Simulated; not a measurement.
# Atoms in BiPO₄

BiPO₄ (space group P2₁/m, No. 11), a = 4.639 Å, b = 7.076 Å, c = 4.731 Å and β = 95.9°. This is the relaxed structure, by LDA.

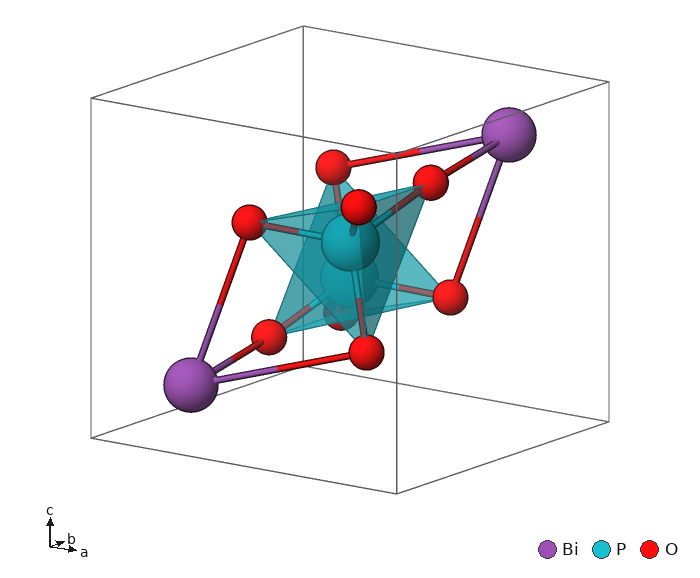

The P atoms sit inside the shaded polyhedra. Thin lines mark the conventional cell.

Around each Bi lie eight O, 2.25–2.72 Å away. Each P has four O neighbours, 1.53–1.54 Å away, at the corners of a tetrahedron. No two PO₄ tetrahedra have an atom in common. Each O is bound to two Bi and one P. The bonds link all atoms into one three-dimensional net.

With 2 formula units in a cell of 154.5 Å³ the density is 6.54 g/cm³. The run says nothing on whether this crystal structure is the stable one.

Run time: 4 min on 8 threads of Arm Neoverse N1, shared host (cell relaxation, LDA, BiPO4, 12 atoms, k-mesh 6×4×6, cutoff 420 eV).
